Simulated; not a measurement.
# Single-point calculation of MnI2

MnI2 (P-3m1, 3 atoms in the cell), computed with DFT, PBE, plane waves, PAW, spin-polarised.

The structure derives from an entry of the Crystallography Open Database. Figures and captions count atoms from 1; the log counts them from 0 in places.

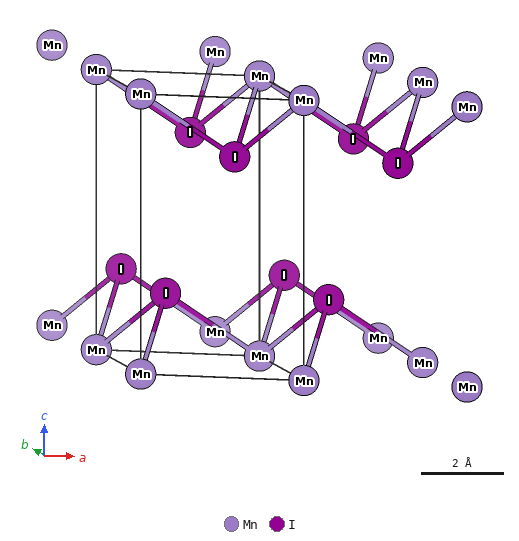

Fig. 1: The structure (ball-and-stick view of the cell of the calculation, repeated 2 × 2 × 1, seen slightly off an axis). An atom can appear more than once, as a periodic image. Near neighbours in the periodic cell (some may lie outside the picture): Mn has 6 I at 2.90 Å; I has 3 Mn at 2.90 Å.

The input:
```yaml
crystal:
  lattice:
    - [4.126795054135, 4.960091381334e-11, 3.218479824524e-18]
    - [-2.063397527111, 3.573909353068, -1.07282660816e-18]
    - [5.276447724159e-18, 1.015452838063e-18, 6.930194951897]
  atoms:
    - { symbol: Mn, position: [-9.40024080003e-35, -1.002345990252e-34, 9.273015376719e-69], spin: 5.0 }
    - { symbol: I, position: [0.3333333333333, 0.6666666666667, 0.2381924489473] }
    - { symbol: I, position: [0.6666666666667, 0.3333333333333, 0.7618075510527] }
basis:
  ecutwfc: 420
  ecutrho_ratio: 4
kpoints:
  mp_grid: { grid: [10, 10, 6] }
hamiltonian:
  xc: pbe
scf:
  occupations: { method: tetrahedron_uncorrected }
output:
  forces: true
  stress: true
magnetization:
  spin_polarized: true
```

Launch command:
```bash
dft run input.yaml --threads 4 --pin off --max-ram 9216MiB --backend cpu --events-out ev --progress --plain --runs-dir out
```

Log:
```
Engine: dft, x86_64-unknown-linux-gnu
Pseudopotentials: kind: paw
Pseudopotential: Mn, paw, valence charge 15, recommended cutoff 420 eV (normal), Mn.paw
Pseudopotential: I, paw, valence charge 17, recommended cutoff 420 eV (normal), I.paw
Functional definition: PBE
  parameter kappa = 0.804
  parameter beta = 0.06672455060314922
  exchange = pbe_x(kappa = kappa, mu = beta*pi^2/3)
  correlation = pbe_c(beta = beta)
Crystal: 3 atoms, lattice volume = 102.212 Å³
Basis set: ecut = 420 eV, 1991 PW (Γ), exchange–correlation on 60×60×96 points (8 copies of the dense FFT grid, shifted against one another)
Bands: 33, of which v1, the nominal top of the filled ones, is band 25 counted from 1 (24 counted from 0)
Symmetry: 12 space group operations
Space group: P-3m1 (ITA 164), of the structure as read, at distance tolerance 4.7e-5 Å
Magnetic group: BNS 164.85 (UNI 1315), of the structure as read, at distance tolerance 4.7e-5 Å
k-points: 72 of 600
Non-local potential: Mn, projectors of the file, l = 0: 3, l = 1: 2, l = 2: 3, l = 3: 1
Non-local potential: I, projectors of the file, l = 0: 2, l = 1: 2, l = 2: 2, l = 3: 2
PAW form: soft (Blöchl's): semilocal exchange-correlation on the pseudo side does not see the compensation charge
PAW one-centre angular grid: Mn, 590 points (default); XC on 64 Gauss nodes
PAW one-centre angular grid: I, 590 points (default); XC on 64 Gauss nodes
Initial density: superposition of atomic densities (chi_scale 0.1, normalization cell, long waves kept (reshape's long-wave potential 0.13 eV rms))
Starting moments: Σ|m| = 5 μB on 1 of 3 sites
Initial wavefunctions: pseudopotential atomic-orbital guess
Functional: x = pbe(κ = 0.804, μ = 0.2195149727645171), c = pbe(β = 0.06672455060314922)
SCF iter   1: F=—  HF=-18932.790437 eV  |F-HF|=—  |Δ(HF+E_count)|=         —  Δρ=2.93e-1 (↑4.16e-2 ↓2.93e-1)  dr2=1.56e2  dr2_m=1.79e1  M=0.572 μB ∫|m|=1.297 μB  β_m=0.30  ethr=3.10e-3  ⟨swp⟩=8.0  Hψ=22134  notcnv=0
preconditioner: auto → Kerker (q_TF=auto, 2.414 Å⁻¹)  [metal: no gap  n_scr=22 (ndim 8)  ℏωp=16.8 eV  f_vac=0.110]
spin=Collinear: Kerker preconditioning applied to the charge; magnetization (m = ρ↑ − ρ↓) channel mixes plain (no charge-response kernel on spin).
SCF iter   2: F=—  HF=-18928.373860 eV  |F-HF|=—  |Δ(HF+E_count)|=    4.42e0  Δρ=6.84e-2 (↑6.45e-2 ↓6.84e-2)  dr2=1.12e1  dr2_m=3.23e-1  M=5.000 μB ∫|m|=5.000 μB  β_m=1.00  ethr=3.10e-3  ⟨swp⟩=4.4  Hψ=12269  notcnv=0  defer=400
preconditioner: auto → Resta (q_TF=auto, 2.414 Å⁻¹)  ε∞=4.2  [insulator: Δε(μ)=0.022 eV  Ē_g=9.343 eV  n_scr=22 (ndim 8)  ℏωp=16.8 eV  f_vac=0.082  ε∞_Penn≈4.2]
spin=Collinear: Resta preconditioning applied to the charge; magnetization (m = ρ↑ − ρ↓) channel mixes plain (no charge-response kernel on spin).
SCF iter   3: F=—  HF=-18926.363885 eV  |F-HF|=—  |Δ(HF+E_count)|=    2.01e0  Δρ=4.30e-2 (↑1.95e-2 ↓4.30e-2)  dr2=2.82e0  dr2_m=1.48e-1  M=5.000 μB ∫|m|=5.001 μB  β_m=1.00  ethr=3.10e-3  ⟨swp⟩=3.8  Hψ=11146  notcnv=0  defer=408
SCF iter   4: F=—  HF=-18925.701217 eV  |F-HF|=—  |Δ(HF+E_count)|=   6.63e-1  Δρ=1.09e-2 (↑9.85e-3 ↓1.09e-2)  dr2=7.77e-2  dr2_m=8.21e-2  M=5.000 μB ∫|m|=5.000 μB  β_m=0.30  ethr=3.10e-3  ⟨swp⟩=2.7  Hψ=10343  notcnv=0  defer=476
Mixer restart at iter 4: flushing history
spin-set hold released at iteration 4 (site moments contracting): the magnetisation degrees of freedom join the quasi-Newton model from the next iteration; the mixer history was flushed
SCF iter   5: F=—  HF=-18925.819798 eV  |F-HF|=—  |Δ(HF+E_count)|=   1.19e-1  Δρ=7.98e-3 (↑7.37e-3 ↓7.98e-3)  dr2=4.47e-2  dr2_m=4.47e-2  M=5.000 μB ∫|m|=5.000 μB  β_m=0.65  ethr=1.59e-4  ⟨swp⟩=2.1  Hψ=5687  notcnv=0  defer=476
SCF iter   6: F=—  HF=-18925.944754 eV  |F-HF|=—  |Δ(HF+E_count)|=   1.25e-1  Δρ=1.28e-3 (↑1.28e-3 ↓6.34e-4)  dr2=2.00e-3  dr2_m=4.91e-4  M=5.000 μB ∫|m|=5.001 μB  β_m=0.82  ethr=9.12e-5  ⟨swp⟩=2.9  Hψ=9052  notcnv=0  defer=476
SCF iter   7: F=—  HF=-18925.946258 eV  |F-HF|=—  |Δ(HF+E_count)|=   1.50e-3  Δρ=8.45e-4 (↑8.45e-4 ↓5.70e-4)  dr2=1.74e-3  dr2_m=3.19e-5  M=5.000 μB ∫|m|=5.001 μB  β_m=0.68  ethr=4.07e-6  ⟨swp⟩=3.6  Hψ=9368  notcnv=0  defer=476
SCF iter   8: F=—  HF=-18925.945920 eV  |F-HF|=—  |Δ(HF+E_count)|=   3.38e-4  Δρ=2.67e-4 (↑2.67e-4 ↓2.06e-4)  dr2=2.69e-4  dr2_m=6.06e-6  M=5.000 μB ∫|m|=5.001 μB  β_m=0.75  ethr=3.54e-6  ⟨swp⟩=3.0  Hψ=9104  notcnv=0  defer=476
SCF iter   9: F=—  HF=-18925.946103 eV  |F-HF|=—  |Δ(HF+E_count)|=   1.83e-4  Δρ=5.59e-5 (↑5.59e-5 ↓5.36e-5)  dr2=2.59e-5  dr2_m=8.12e-8  M=5.000 μB ∫|m|=5.001 μB  β_m=0.87  ethr=5.50e-7  ⟨swp⟩=3.3  Hψ=7301  notcnv=0  defer=475
SCF iter  10: F=—  HF=-18925.946153 eV  |F-HF|=—  |Δ(HF+E_count)|=   5.00e-5  Δρ=1.86e-5 (↑1.86e-5 ↓1.53e-5)  dr2=1.38e-6  dr2_m=2.14e-8  M=5.000 μB ∫|m|=5.001 μB  β_m=0.94  ethr=5.29e-8  ⟨swp⟩=3.7  Hψ=7728  notcnv=0  defer=475
SCF iter  11: F=—  HF=-18925.946156 eV  |F-HF|=—  |Δ(HF+E_count)|=   3.34e-6  Δρ=4.81e-6 (↑4.81e-6 ↓4.57e-6)  dr2=1.15e-7  dr2_m=6.23e-10  M=5.000 μB ∫|m|=5.001 μB  β_m=0.88  ethr=2.82e-9  ⟨swp⟩=4.8  Hψ=9454  notcnv=0  defer=475
iter 12 met the thresholds in force, and the SCF goes on: an eigenvalue changes by 93.47 meV, over its tolerance of 10.00 meV (output.eigenvalues, Limitations)
SCF iter  12: F=-18925.946157 eV  HF=-18925.946157 eV  |F-HF|=2.29e-8  |Δ(HF+E_count)|=   1.99e-7  Δρ=2.77e-6 (↑2.77e-6 ↓1.70e-6)  dr2=2.16e-8  dr2_m=5.82e-10  M=5.000 μB ∫|m|=5.001 μB  β_m=0.94  ethr=2.04e-10  ⟨swp⟩=10.4  Hψ=21732  notcnv=0
iter 13 met the thresholds in force, and the SCF goes on: an eigenvalue changes by 93.47 meV, over its tolerance of 10.00 meV (output.eigenvalues, Limitations)
SCF iter  13: F=-18925.946157 eV  HF=-18925.946157 eV  |F-HF|=1.24e-9  |Δ(HF+E_count)|=   3.44e-8  Δρ=4.19e-7 (↑4.19e-7 ↓3.53e-7)  dr2=9.71e-10  dr2_m=6.62e-12  M=5.000 μB ∫|m|=5.001 μB  β_m=0.94  ethr=4.42e-11  ⟨swp⟩=2.0  Hψ=15669  notcnv=0
SCF iter  14: F=-18925.946157 eV  HF=-18925.946157 eV  |F-HF|=1.46e-11  |Δ(HF+E_count)|=   1.55e-9  Δρ=2.44e-7 (↑2.44e-7 ↓1.76e-7)  dr2=2.22e-10  dr2_m=2.97e-12  M=5.000 μB ∫|m|=5.001 μB  ethr=1.98e-12  ⟨swp⟩=1.0  Hψ=13192  notcnv=0
SCF 1 converged in 14 iterations: F = -18925.946157 eV  dr2 = 2.22e-10
  greatest PAW one-centre occupation: 1.003 electrons in one spin orbital (limit 2), on the Mn atom at site 0 (counted from 0), in its partial waves of l = 1
```

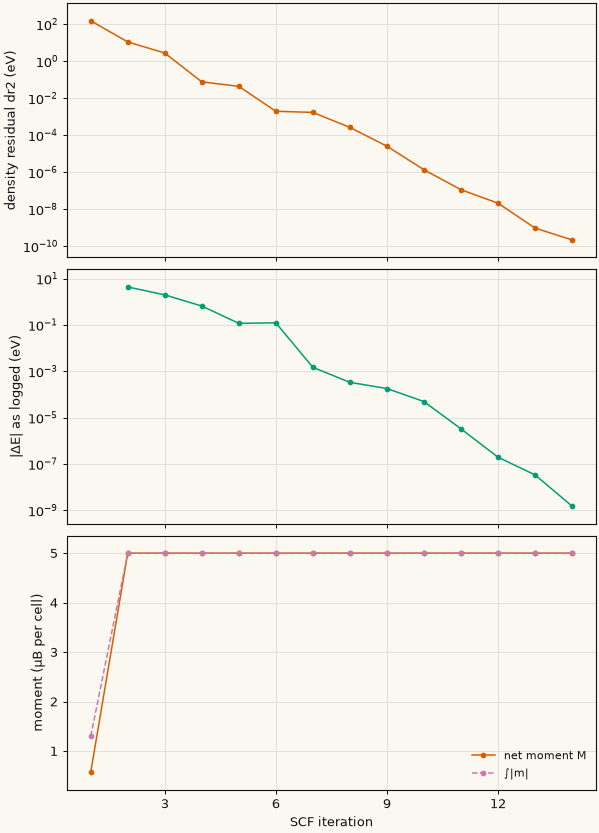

Fig. 2: Convergence of the self-consistent field: density residual dr2, size of the energy change and magnetic moment against the SCF iteration. The residual falls at every step. The net moment goes from 0.6 to 5.0 μB per cell.

```
SCF converged after 14 iterations
an eigenvalue changed by more than its tolerance at an iteration that met the thresholds in force, so the SCF went on 2 times: the last check found none over its tolerance
Magnetization: 5.0000 μB (27.0000 up, 22.0000 down)
Absolute magnetization: 5.0007 μB (∫|ρ↑−ρ↓|, with the PAW one-centre terms)
Spin contamination: 0.0106 ħ² per cell (⟨S²⟩ above its minimum at these occupations)
Per-site moments (μB) at R_I (Å): [(4.449463137375832, 1.195658794429266), (0.10646155649831536, 1.195658794429266), (0.10646155649831557, 1.195658794429266)]
Free energy (F): -18925.946157 eV
Harris-Foulkes:  -18925.946157 eV  (|F-HF|=1.46e-11)
Internal energy: -18925.946157 eV  (E = F + TS)
E sigma→0 (E₀):  -18925.946157 eV
Fermi energy:    6.607428 eV
--- Per-component energies (eV) ---
  E_band       = -1106.777634
  E_kinetic    = 675.766162
  E_local      = -7077.446173  (includes V_loc(G=0)·N_el)
  E_nonlocal   = 72.397757
  E_hartree    = 3382.224036
  E_xc         = -365.906311
  E_vxc        = -397.430242  (∫ρ·V_xc dr)
  E_paw        = -10940.852748  (= ΣΔE_a)
  E_vpaw       = -1144.513744  (= ΣTr[D̂ρ^β])
  E_aug_tail   = 0.000014  (compensation charges beyond the density's cutoff)
  E_ewald      = -4672.128894
  E_smearing   = -0.000000  (= −TS)
  E_closure    = 0.000000  (closes the sum)
  Σ components = -18925.946157   (vs F -18925.946157, Δ=0.00e0)
--- Forces (eV/Å), atoms counted from 1 ---
  atom   1  Mn     0.00000000     0.00000000     0.00000000
  atom   2  I     -0.00000000    -0.00000000    -0.00541743
  atom   3  I      0.00000000     0.00000000     0.00541743
  max |Σ_I F_I| component: 9.25e-18 eV/Å
--- Stress (GPa, compression-positive) ---
        0.714897      -0.000000      -0.000000
       -0.000000       0.714897       0.000000
       -0.000000       0.000000       0.854483
  P = ⅓ Tr σ = 0.7614 GPa (7.614 kbar)
--- Band table (eV; the first three rows and the last of 144) ---
  k-point 0 ↑: bands = ["-74.8313", "-43.5864", "-43.5864", "-43.5807", "-38.0513", "-38.0513", "-38.0512", "-38.0512", "-38.0395", "-38.0395", "-38.0387", "-38.0387", "-38.0344", "-38.0341", "-6.5032", "-5.7649", "1.8339", "3.1279", "3.1279", "3.9723", "3.9723", "4.2220", "5.6079", "5.6080", "5.6080", "6.5062", "6.5062", "9.4187", "10.5421", "12.5890", "12.5890", "14.2028", "15.2459"]
  k-point 1 ↑: bands = ["-74.8313", "-43.5864", "-43.5864", "-43.5807", "-38.0513", "-38.0513", "-38.0512", "-38.0512", "-38.0394", "-38.0394", "-38.0387", "-38.0387", "-38.0344", "-38.0341", "-6.4767", "-5.8025", "1.9578", "3.1308", "3.1308", "3.9721", "3.9721", "4.2229", "5.3078", "5.5842", "5.5842", "6.5330", "6.5330", "9.7179", "10.5720", "12.5467", "12.5467", "14.1392", "15.0750"]
  k-point 2 ↑: bands = ["-74.8313", "-43.5864", "-43.5864", "-43.5807", "-38.0513", "-38.0513", "-38.0512", "-38.0512", "-38.0394", "-38.0394", "-38.0387", "-38.0387", "-38.0343", "-38.0341", "-6.4131", "-5.8878", "2.2581", "3.1367", "3.1367", "3.9717", "3.9717", "4.2278", "4.7180", "5.5401", "5.5401", "6.5835", "6.5835", "10.2792", "10.6317", "12.4666", "12.4666", "14.0163", "14.6230"]
  k-point 71 ↓: bands = ["-70.0720", "-38.9186", "-38.9185", "-38.9081", "-38.0290", "-38.0286", "-38.0285", "-38.0279", "-38.0181", "-38.0172", "-38.0170", "-38.0168", "-38.0117", "-38.0117", "-5.5125", "-5.4772", "2.6416", "2.9518", "3.1838", "3.7488", "4.7321", "4.7813", "8.1674", "8.2898", "8.3568", "8.8646", "9.0108", "11.5624", "12.0411", "12.3187", "13.5365", "14.4796", "15.1099"]
```

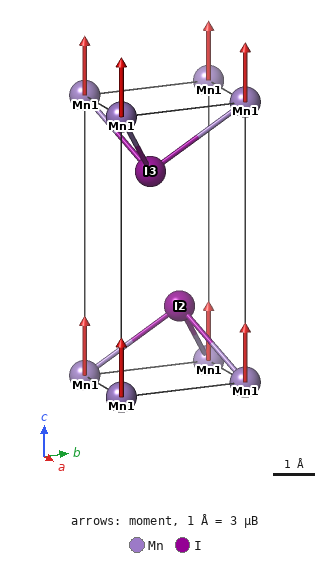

Fig. 3: Magnetic moments of the sites as red arrows (ball-and-stick view of the cell of the calculation, seen slightly off an axis; atoms are numbered from 1 in the order of the input); small moments hardly show. The run is collinear, so the axis drawn is arbitrary. Site moments: Mn1 (4.45 μB); I2, I3 (0.11 μB). They are counted near the atoms and needn't add up to the moment of the cell.

Summary:

```json
{"quantity": "outcome", "value": "converged"}
{"quantity": "space group (tolerance 0.01 Å)", "value": "P-3m1 (164)"}
{"quantity": "electrons treated", "value": "49"}
{"quantity": "free energy", "value": "−18925.9462 eV"}
{"quantity": "Fermi energy", "value": "6.607 eV"}
{"quantity": "gap on the k-point mesh", "value": "1.07 eV"}
{"quantity": "net moment of the cell", "value": "5.00 μB"}
{"quantity": "integrated absolute moment", "value": "5.00 μB"}
{"quantity": "pressure", "value": "0.76 GPa"}
{"quantity": "largest force (length of the vector)", "value": "0.005 eV/Å"}
{"quantity": "hardware", "value": "4 threads of Intel Xeon @ 2.50GHz (Skylake/Cascade Lake), 12 GiB of memory available, shared host"}
{"quantity": "wall time", "value": "17 s (CPU time 61 s)"}
{"quantity": "peak memory", "value": "0.71 GiB"}
```

Settings chosen away from the usual ones: scf.occupations.width = null, scf.occupations.method = "tetrahedron_uncorrected".
